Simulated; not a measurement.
# Na_Zn (+1) in a 54-atom cell of ZnS (F-43m)

Wanted: the geometry of Na_Zn at charge +1 in ZnS (F-43m), and the states that it brings. We take a cell of 54 host atoms with 1 Zn taken out and 1 Na put in.

Program: an electronic-structure code. Level of theory: plane-wave PAW DFT, r2SCAN; relaxation and single points of a defect supercell at fixed charge in a uniform background. Results are calculated unless marked as measured.

### 1. Set-up

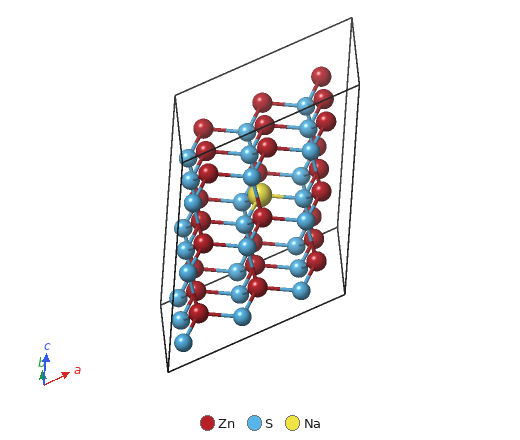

The cell as given, slightly off an axis (zinc red, sulfur blue, sodium yellow).

The cell holds 54 atoms: 26 Zn, 27 S and 1 Na. Its edges and angles: a = 11.435 Å, b = 11.435 Å, c = 11.435 Å, α = 60.0°, β = 60.0°, γ = 60.0°. It derives from ZnS (space group F-43m). Nearest the centre at fractional (0.667, 0.333, 0.667): Na47 at 0.00 Å, S22 at 2.33 Å, S40 at 2.33 Å, S24 at 2.33 Å, S28 at 2.33 Å, Zn43 at 3.81 Å, Zn35 at 3.81 Å, Zn11 at 3.81 Å. The cell carries charge +1.

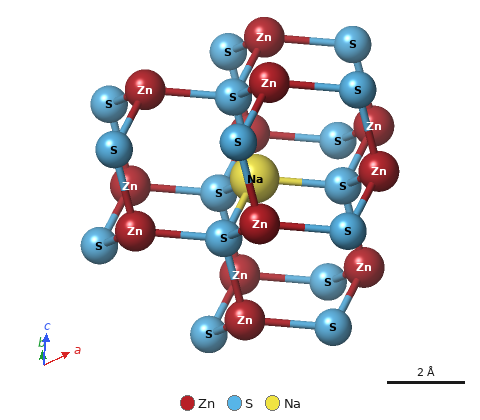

The atoms within 5 Å of the centre.

Coordinates:

```xyz
54
Lattice="0.0000 8.0855 8.0855 8.0855 0.0000 8.0855 8.0855 8.0855 0.0000" Properties=species:S:1:pos:R:3 pbc="T T T"
Zn    0.0000    0.0000    0.0000
S     4.0427    4.0427    4.0427
Zn    2.6952    2.6952    0.0000
S     6.7379    6.7379    4.0427
Zn    5.3903    5.3903    0.0000
S     9.4331    9.4331    4.0427
Zn    2.6952    0.0000    2.6952
S     6.7379    4.0427    6.7379
Zn    5.3903    2.6952    2.6952
S     9.4331    6.7379    6.7379
Zn    8.0855    5.3903    2.6952
S    12.1282    9.4331    6.7379
Zn    5.3903    0.0000    5.3903
S     9.4331    4.0427    9.4331
Zn    8.0855    2.6952    5.3903
S    12.1282    6.7379    9.4331
Zn   10.7806    5.3903    5.3903
S    14.8234    9.4331    9.4331
Zn    0.0000    2.6952    2.6952
S     4.0427    6.7379    6.7379
Zn    2.6952    5.3903    2.6952
S     6.7379    9.4331    6.7379
Zn    5.3903    8.0855    2.6952
S     9.4331   12.1282    6.7379
Zn    2.6952    2.6952    5.3903
S     6.7379    6.7379    9.4331
Zn    5.3903    5.3903    5.3903
S     9.4331    9.4331    9.4331
Zn    8.0855    8.0855    5.3903
S    12.1282   12.1282    9.4331
Zn    5.3903    2.6952    8.0855
S     9.4331    6.7379   12.1282
Zn    8.0855    5.3903    8.0855
S    12.1282    9.4331   12.1282
Zn   10.7806    8.0855    8.0855
S    14.8234   12.1282   12.1282
Zn    0.0000    5.3903    5.3903
S     4.0427    9.4331    9.4331
Zn    2.6952    8.0855    5.3903
S     6.7379   12.1282    9.4331
Zn    5.3903   10.7806    5.3903
S     9.4331   14.8234    9.4331
Zn    2.6952    5.3903    8.0855
S     6.7379    9.4331   12.1282
Zn    5.3903    8.0855    8.0855
S     9.4331   12.1282   12.1282
Na    8.0855   10.7806    8.0855
S    12.1282   14.8234   12.1282
Zn    5.3903    5.3903   10.7806
S     9.4331    9.4331   14.8234
Zn    8.0855    8.0855   10.7806
S    12.1282   12.1282   14.8234
Zn   10.7806   10.7806   10.7806
S    14.8234   14.8234   14.8234
```

Screening for the image-charge correction: ε∞ = 6.09, ε0 = 9.21, computed on the host (DFPT, PBEsol, on the r2SCAN cell), and a cell off the functional's own equilibrium shifts the ionic part.

The cell's shortest repeat is 11.4 Å.

### 2. Geometry, r2SCAN

Each atom starts 0.05 Å or so off its site in a random direction: a symmetric start keeps its symmetry, and would miss off-centre moves and Jahn–Teller distortions. Forces are taken at one point at (¼, ¼, ¼). The cell holds 1 electron fewer than the neutral one, with a uniform background that keeps it neutral on the whole.

A first try with fixed occupations did not converge (81 cycles in all, 2.7 min). This run has a Fermi–Dirac width of 0.01 eV.

Input file qp1.relax_smeared/input.yaml:

```yaml
crystal:
  lattice:
    - [0.0, 2.69516123, 2.69516123]
    - [2.69516123, 0.0, 2.69516123]
    - [2.69516123, 2.69516123, 0.0]
  atoms:
    - { symbol: Zn, position: [0.0, 0.0, 0.0] }
    - { symbol: S, position: [0.75, 0.75, 0.75] }
  supercell: [3, 3, 3]
  defects: [{ substitution: { at: 46, symbol: Na } }]
total_charge: 1
basis:
  ecutwfc: 500
  xc_grid: 2
hamiltonian:
  xc: r2scan
  pseudopotentials: { kind: paw, paw: { folder: soft_1 } }
kpoints:
  mp_grid: { grid: [1, 1, 1], shift: [0.25, 0.25, 0.25] }
scf:
  occupations: { method: fermi_dirac, width: 0.01 }
  max_iter: 60
output:
  forces: true
  charged_corrections: { epsilon: 6.09, static_epsilon: 9.21 }
relax:
  f_tol: 0.02
  max_steps: 80
  random_displacement: { amplitude: 0.05, seed: 6581 }
checkpoint:
  write: "../qp1.relax_smeared.run"
  compress: false
  write_wavefunctions: true
  write_every: 100000
```

Run with:

```sh
$ dft run input.yaml --threads 4 --pin off --max-ram 15073MiB --backend cpu --events-out ev --progress --plain --runs-dir out
```

Numbers of over 12 decimals in the logs are rounded to 6 here.

The program printed:

```text
[... repeated set-up lines and file paths are left out, and long positions are rounded to six places ...]
Engine: dft, aarch64-unknown-linux-gnu
Pseudopotentials: kind: paw
Pseudopotential: Zn, paw, valence charge 12, recommended cutoff 500 eV (meta_gga), soft_1/Zn.paw
Pseudopotential: S, paw, valence charge 6, recommended cutoff 500 eV (meta_gga), soft_1/S.paw
Pseudopotential: Na, paw, valence charge 9, recommended cutoff 500 eV (meta_gga), soft_1/Na.paw
Functional definition: r2SCAN
  parameter k0 = 0.174
  parameter k1 = 0.065
  parameter a1 = 4.9479
  exchange = r2scan_x(k0 = k0, k1 = k1, a1 = a1)
  correlation = r2scan_c
Crystal: 54 atoms, lattice volume = 1057.178 Å³
Basis set: ecut = 500 eV, 26813 PW (Γ), exchange–correlation on 180×180×180 points (8 copies of the dense FFT grid, shifted against one another)
Bands: 295, of which v1, the nominal top of the filled ones, is band 241 counted from 1 (240 counted from 0)
Symmetry: 1 space group operations
k-points: 1
Non-local potential: Zn, projectors of the file, l = 0: 2, l = 1: 2, l = 2: 3, l = 3: 1
Non-local potential: S, projectors of the file, l = 0: 2, l = 1: 2, l = 2: 1
Non-local potential: Na, projectors of the file, l = 0: 3, l = 1: 2, l = 2: 1
PAW form: soft (Blöchl's): semilocal exchange-correlation on the pseudo side does not see the compensation charge
PAW frozen core: Zn, regenerated for the run's functional (the file was generated under x = pbe(κ = 0.804, μ = 0.219515), c = pbe(β = 0.066725))
PAW frozen core: S, regenerated for the run's functional (the file was generated under x = pbe(κ = 0.804, μ = 0.219515), c = pbe(β = 0.066725))
PAW frozen core: Na, regenerated for the run's functional (the file was generated under x = pbe(κ = 0.804, μ = 0.219515), c = pbe(β = 0.066725))
PAW one-centre angular grid: Zn, 590 points (default); XC on 160 Gauss nodes
PAW one-centre angular grid: S, 302 points (default); XC on 160 Gauss nodes
PAW one-centre angular grid: Na, 302 points (default); XC on 317 of its mesh's 2451 points in the sphere
Initial density: superposition of atomic densities (chi_scale 0.1, normalization cell, long waves kept (reshape's long-wave potential 0.05 eV rms))
Initial wavefunctions: pseudopotential atomic-orbital guess
Functional: x = r2scan, c = r2scan; τ floored in thin density (d = 2e-4 eV/Å³)
SCF iter   1: F=—  HF=-112470.831924 eV  |F-HF|=—  |Δ(HF+E_count)|=         —  Δρ=6.15e-2  dr2=2.61e1  dr2_τ=4.15e-1  ethr=3.10e-3  ⟨swp⟩=7.0  Hψ=1318  notcnv=0  defer=33
preconditioner: auto → Resta (q_TF=auto, 2.394 Å⁻¹)  ε∞=5.4  [insulator: Δε(μ)=0.043 eV  Ē_g=11.876 eV  σ=0.010 eV  W_gap=0.79  n_scr=258 (ndim 8)  ℏωp=24.9 eV  f_vac=0.000  D(μ)=37.21/eV (n_scr^D=282)  ε∞_Penn≈5.4]
SCF iter   2: F=—  HF=-112466.454296 eV  |F-HF|=—  |Δ(HF+E_count)|=    4.38e0  Δρ=1.90e-2  dr2=4.32e0  dr2_τ=7.27e-2  ethr=3.10e-3  ⟨swp⟩=3.0  Hψ=597  notcnv=0  defer=44
SCF iter   3: F=—  HF=-112466.339953 eV  |F-HF|=—  |Δ(HF+E_count)|=   1.14e-1  Δρ=1.41e-2  dr2=2.00e0  dr2_τ=1.50e-2  ethr=8.96e-4  ⟨swp⟩=2.0  Hψ=590  notcnv=0  defer=44
SCF iter   4: F=—  HF=-112466.141985 eV  |F-HF|=—  |Δ(HF+E_count)|=   1.98e-1  Δρ=5.36e-3  dr2=3.10e-1  dr2_τ=2.95e-3  ethr=4.15e-4  ⟨swp⟩=5.0  Hψ=513  notcnv=0  defer=44
SCF iter   5: F=—  HF=-112466.150155 eV  |F-HF|=—  |Δ(HF+E_count)|=   8.17e-3  Δρ=1.94e-3  dr2=8.81e-2  dr2_τ=1.26e-3  ethr=6.42e-5  ⟨swp⟩=2.0  Hψ=563  notcnv=0  defer=44
SCF iter   6: F=—  HF=-112466.141439 eV  |F-HF|=—  |Δ(HF+E_count)|=   8.72e-3  Δρ=9.94e-4  dr2=2.22e-2  dr2_τ=2.11e-4  ethr=1.83e-5  ⟨swp⟩=4.0  Hψ=425  notcnv=0  defer=44
SCF iter   7: F=—  HF=-112466.141925 eV  |F-HF|=—  |Δ(HF+E_count)|=   4.85e-4  Δρ=7.91e-4  dr2=8.91e-3  dr2_τ=7.33e-5  ethr=4.60e-6  ⟨swp⟩=4.0  Hψ=480  notcnv=0  defer=44
SCF iter   8: F=—  HF=-112466.141223 eV  |F-HF|=—  |Δ(HF+E_count)|=   7.02e-4  Δρ=2.99e-4  dr2=2.81e-3  dr2_τ=3.65e-5  ethr=1.85e-6  ⟨swp⟩=2.0  Hψ=515  notcnv=0  defer=44
SCF iter   9: F=—  HF=-112466.140764 eV  |F-HF|=—  |Δ(HF+E_count)|=   4.59e-4  Δρ=1.33e-4  dr2=6.04e-4  dr2_τ=3.72e-6  ethr=5.83e-7  ⟨swp⟩=2.0  Hψ=466  notcnv=0  defer=44
SCF iter  10: F=—  HF=-112466.140794 eV  |F-HF|=—  |Δ(HF+E_count)|=   3.00e-5  Δρ=9.44e-5  dr2=2.59e-4  dr2_τ=2.81e-6  ethr=1.25e-7  ⟨swp⟩=2.0  Hψ=406  notcnv=0  defer=44
SCF iter  11: F=—  HF=-112466.140776 eV  |F-HF|=—  |Δ(HF+E_count)|=   1.83e-5  Δρ=9.23e-5  dr2=7.40e-5  dr2_τ=6.89e-7  ethr=5.38e-8  ⟨swp⟩=2.0  Hψ=462  notcnv=0  defer=44
SCF iter  12: F=—  HF=-112466.140755 eV  |F-HF|=—  |Δ(HF+E_count)|=   2.05e-5  Δρ=4.70e-5  dr2=2.36e-5  dr2_τ=2.30e-7  ethr=1.54e-8  ⟨swp⟩=2.0  Hψ=462  notcnv=0  defer=44
SCF iter  13: F=-112466.140750 eV  HF=-112466.140755 eV  |F-HF|=4.80e-6  |Δ(HF+E_count)|=   2.06e-7  Δρ=2.11e-5  dr2=6.57e-6  dr2_τ=8.70e-8  ethr=2.07e-9  ⟨swp⟩=5.0  Hψ=1032  notcnv=0
SCF 1 converged in 13 iterations: F = -112466.140750 eV  dr2 = 6.57e-6
  greatest PAW one-centre occupation: 1.002 electrons in one spin orbital (limit 2), on the Na atom at site 46 (counted from 0), in its partial waves of l = 0
relax step   1: F+E_penalty+E_count = -112466.14075049 eV  Δ(F+E_penalty+E_count) = +0.000e0 eV  max|allowed force component| = 1.944e0 eV/Å  Δτ_max = 0.0000 Å  (13 SCF iters, dr2 threshold 1.00e-5 eV, accepted)
[... the SCF cycles and remarks between the steps are left out from here to the last step ...]
relax step   2: F+E_penalty+E_count = -112467.28157828 eV  Δ(F+E_penalty+E_count) = -1.141e0 eV  max|allowed force component| = 8.486e-1 eV/Å  Δτ_max = 0.1528 Å  (11 SCF iters, dr2 threshold 1.00e-4 eV, accepted)
relax step   3: F+E_penalty+E_count = -112467.64210503 eV  Δ(F+E_penalty+E_count) = -3.605e-1 eV  max|allowed force component| = 9.908e-2 eV/Å  Δτ_max = 0.1257 Å  (13 SCF iters, dr2 threshold 4.50e-5 eV, accepted)
relax step   4: F+E_penalty+E_count = -112467.64698849 eV  Δ(F+E_penalty+E_count) = -4.883e-3 eV  max|allowed force component| = 1.821e-2 eV/Å  Δτ_max = 0.0224 Å  (15 SCF iters, dr2 threshold 6.14e-7 eV, accepted)
iter 1 solved again at ethr=7.85e-11 eV; its pass at ethr=3.10e-3 eV (dr2=3.78e-7 eV) is discarded
SCF iter   1: F=—  HF=-112467.646989 eV  |F-HF|=—  |Δ(HF+E_count)|=         —  Δρ=3.47e-6  dr2=3.79e-7  dr2_τ=1.08e-9  ethr=7.85e-11  ⟨swp⟩=1.0  Hψ=822  notcnv=0  defer=44
SCF iter   2: F=—  HF=-112467.646989 eV  |F-HF|=—  |Δ(HF+E_count)|=   1.06e-8  Δρ=3.20e-6  dr2=3.04e-7  dr2_τ=6.57e-10  ethr=7.85e-11  ⟨swp⟩=1.0  Hψ=251  notcnv=0  defer=44
SCF iter   3: F=—  HF=-112467.646989 eV  |F-HF|=—  |Δ(HF+E_count)|=   1.55e-8  Δρ=2.64e-6  dr2=1.96e-7  dr2_τ=7.66e-10  ethr=6.30e-11  ⟨swp⟩=2.0  Hψ=332  notcnv=0  defer=44
SCF iter   4: F=-112467.646989 eV  HF=-112467.646989 eV  |F-HF|=4.67e-8  |Δ(HF+E_count)|=   3.53e-8  Δρ=1.44e-6  dr2=5.53e-8  dr2_τ=3.26e-10  ethr=2.07e-11  ⟨swp⟩=3.0  Hψ=1001  notcnv=0
SCF 5 converged in 4 iterations: F = -112467.646989 eV  dr2 = 5.53e-8
relax step   5: F+E_penalty+E_count = -112467.64698872 eV  Δ(F+E_penalty+E_count) = -2.212e-7 eV  max|allowed force component| = 1.824e-2 eV/Å  Δτ_max = 0.0000 Å  (4 SCF iters, accepted)
NSCF: frozen V_eff on 1 k-points
the band table was solved once a step of the walk had ended and its energy, with any forces and stress, was formed, with the checks that follow a solve (1227 applications of the Hamiltonian). They found nothing against the state; [...]
iter 1 solved again at ethr=1.15e-11 eV; its pass at ethr=3.10e-3 eV (dr2=5.56e-8 eV) is discarded
SCF iter   1: F=—  HF=-112467.646989 eV  |F-HF|=—  |Δ(HF+E_count)|=         —  Δρ=1.43e-6  dr2=5.52e-8  dr2_τ=3.26e-10  ethr=1.15e-11  ⟨swp⟩=1.0  Hψ=821  notcnv=0
SCF iter   2: F=-112467.646989 eV  HF=-112467.646989 eV  |F-HF|=4.16e-8  |Δ(HF+E_count)|=  2.47e-10  Δρ=1.33e-6  dr2=4.48e-8  dr2_τ=1.00e-10  ethr=1.14e-11  ⟨swp⟩=4.0  Hψ=779  notcnv=0
SCF 6 converged in 2 iterations: F = -112467.646989 eV  dr2 = 4.48e-8
NSCF: frozen V_eff on 1 k-points
the band table was solved once a step of the walk had ended and its energy, with any forces and stress, was formed, with the checks that follow a solve (906 applications of the Hamiltonian). They found nothing against the state; [...]
SCF converged after 2 iterations
Free energy (F): -112467.646989 eV
Harris-Foulkes:  -112467.646989 eV  (|F-HF|=4.16e-8)
Internal energy: -112467.619266 eV  (E = F + TS)
E sigma→0 (E₀):  -112467.633127 eV
Entropy (-TS):   -0.027723 eV (-0.513 meV/atom)
Fermi energy:    5.499568 eV
--- Per-component energies (eV) ---
  E_band       = -283.580614
  E_kinetic    = 6766.144498
  E_local      = -60817.421273  (includes V_loc(G=0)·N_el)
  E_nonlocal   = 22682.553385
  E_hartree    = 23201.026813
  E_xc         = -4115.165295
  E_vxc        = -3784.901045  (∫ρ·V_xc dr)
  E_paw        = -66775.407930  (= ΣΔE_a)
  E_vpaw       = -11717.740258  (= ΣTr[D̂ρ^β])
  E_aug_tail   = 0.001750  (compensation charges beyond the density's cutoff)
  E_vtau       = 185.739238  (kinetic-family band-sum trace: ∫τ·v_τ [+ j·A + Jᵃ·Aᵃ] dr)
  E_ewald      = -33401.613206
  E_core_change = -7.738007  (= ΣΔE_core)
  E_smearing   = -0.027723  (= −TS)
  E_closure    = -0.000000  (closes the sum)
  E_deformation_potential = 11.909947  (in the stress; not in F)
  Σ components = -112467.646989   (vs F -112467.646989, Δ=0.00e0)
--- Forces (eV/Å), atoms counted from 1 ---
  atom   1  Zn     0.00122939     0.00136112     0.00125913
  atom   2  S      0.00237599    -0.01153294    -0.00396662
  [... 8 atoms left out ...]
  atom  11  Zn     0.00945160    -0.00107929     0.00354768
  [... 10 atoms left out ...]
  atom  22  S      0.01133388     0.01597007     0.00519297
  [... 1 atom left out ...]
  atom  24  S      0.00028875    -0.00225323    -0.01215228
  atom  25  Zn    -0.00727015    -0.00853002     0.00496556
  [... 2 atoms left out ...]
  atom  28  S     -0.00221904    -0.00776408    -0.00620328
  [... 6 atoms left out ...]
  atom  35  Zn    -0.00357746     0.00043241    -0.00766545
  [... 4 atoms left out ...]
  atom  40  S     -0.00661041    -0.00189557    -0.00491820
  [... 2 atoms left out ...]
  atom  43  Zn     0.00400704     0.00209300     0.01504881
  [... 3 atoms left out ...]
  atom  47  Na     0.00293684     0.00432938     0.00608044
  [... 5 atoms left out ...]
  atom  53  Zn     0.00179986     0.01018883     0.00504361
  [... 1 atom left out ...]
  max |Σ_I F_I| component: 3.77e-3 eV/Å
--- Charged-cell corrections in eV (Makov–Payne, q = +1.000 e, ε = 9.210) ---
  F (periodic)     = -112467.646989  (uncorrected; the corrections below are reported, never added to it)
  E_corr1          = +0.221642  (monopole, q²α_M/2εL)
  F Makov-Payne    = -112467.425347  (F + E_corr1; no measured alignment; for a localised charge, not one spread in a band: unchecked)
  no potential alignment in this run, which stands beside a crystal: run the host's input off dft write-host-input, and read the two finished runs by dft place-levels (neither reads a slab, a wire or a sheet, whose cell leaves a vacuum)
--- Band table (eV) ---
  k-point 0: bands = ["-46.5555", "-17.0094", "-17.0093", "-17.0034", [... 287 left out ...] "12.6962", "12.8409", "12.8418", "12.9466"]
--- Relaxed structure (5 steps of the walk, 5 accepted, 0 SCFs on fresh bases) ---
  F+E_penalty+E_count = -112467.64698872 eV   max|allowed force component| = 1.824e-2 eV/Å
  atoms:
    - { symbol: Zn, position: [-3.7693411280158604e-5, -0.000220, -0.001158] }
    - { symbol: S, position: [0.251270, 0.249397, 0.249815] }
    [... 8 atoms left out ...]
    - { symbol: Zn, position: [0.003379, 0.332018, 0.665254] }
    [... 10 atoms left out ...]
    - { symbol: S, position: [0.577995, 0.243896, 0.576868] }
    [... 1 atom left out ...]
    - { symbol: S, position: [0.575238, 0.241153, 0.941763] }
    - { symbol: Zn, position: [0.331847, 0.332335, 0.000953] }
    [... 2 atoms left out ...]
    - { symbol: S, position: [0.575138, 0.609163, 0.574070] }
    [... 6 atoms left out ...]
    - { symbol: Zn, position: [0.331843, 0.667969, 0.665397] }
    [... 4 atoms left out ...]
    - { symbol: S, position: [0.943751, 0.240771, 0.573965] }
    [... 2 atoms left out ...]
    - { symbol: Zn, position: [0.666276, 0.331925, 0.002094] }
    [... 3 atoms left out ...]
    - { symbol: Na, position: [0.669436, 0.334790, 0.667455] }
    [... 5 atoms left out ...]
    - { symbol: Zn, position: [0.666188, 0.669013, 0.665285] }
    [... 1 atom left out ...]
```

Elapsed: 3.6 min, on 4 threads of Arm Neoverse V1, shared host; peak memory 2.9 GiB.

Relaxation path:

```
step  energy less that of the first step (eV)  largest force component (eV/Å)
   1                                   0.0000                          1.9443
   2                                  -1.1408                          0.8486
   3                                  -1.5014                          0.0991
   4                                  -1.5062                          0.0182
   5                                  -1.5062                          0.0182
```

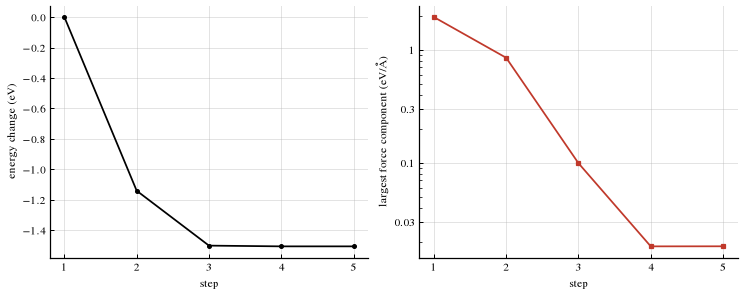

Energy and largest force along the relaxation.

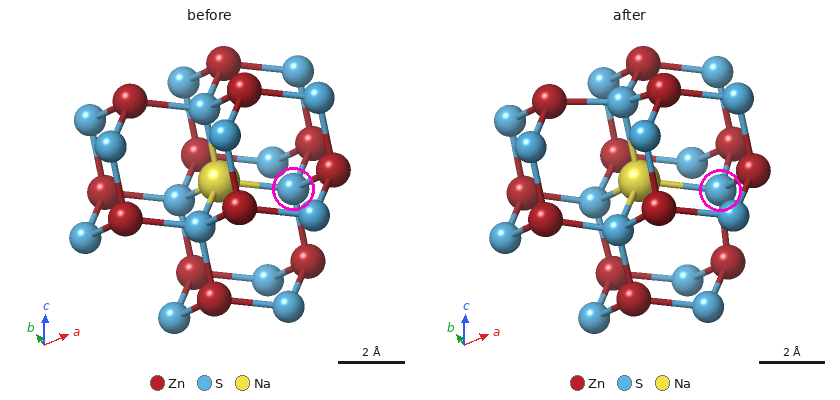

Before and after: the atoms that start within 5 Å of the centre. S40, which moves most, is ringed if it is among them.

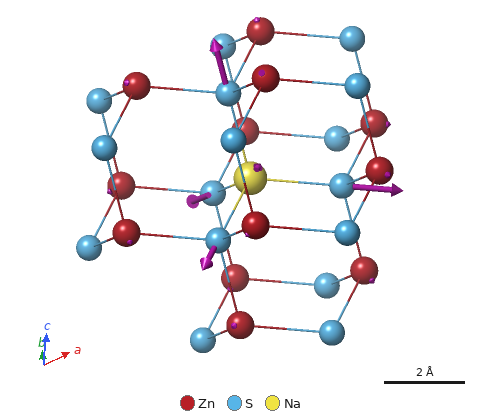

Displacements in the relaxation from the typed sites near the centre, exaggerated, the mean shift taken out; the longest in the cell stands for 0.25 Å.

The atoms that moved most (Å, from the sites as typed, ahead of the random displacement, the mean shift of all atoms taken out):

```
atom      dx      dy      dz  length
 S40  -0.143   0.143   0.142   0.247
 S28   0.141  -0.142   0.140   0.244
 S24   0.138   0.137  -0.139   0.239
 S22  -0.095  -0.096  -0.095   0.165
Na47   0.025   0.028   0.032   0.050
Zn11  -0.015   0.015   0.014   0.026
Zn53   0.015  -0.016   0.013   0.025
Zn43   0.013   0.013  -0.017   0.025
```

The largest force component ends at 0.0182 eV/Å, within the tolerance of 0.02 eV/Å. The energy fell by 1.51 eV, counted from the randomly displaced start.

Neighbours of Na47 at the end:

```
atom  distance (Å)
 S22         2.548
 S24         2.562
 S40         2.562
 S28         2.562
Zn11         3.790
Zn53         3.791
Zn43         3.792
 Zn9         3.828
Zn51         3.829
 Zn5         3.832
Zn35         3.835
Zn37         3.836
Zn25         3.837
Zn45         3.855
Zn41         3.856
Zn29         3.860
```

(Continued in part 2 of 2.)

[Logs are printed without paths, hosts, clocks, repeated set-up lines and the standing remarks that a program may print on its own settings, such as how far it seeks lower states.]

[Hosts, paths, dates, database ids (printed as entryN), source tags and the programs' standing remarks are cut or masked in the printed files.]

[A defect's name tells the site on which it was built; relaxed atoms can leave that site.]

[For some hosts the program warned that the k-mesh of the response run may be too coarse for force constants and the static dielectric constant; such warnings are not shown here.]
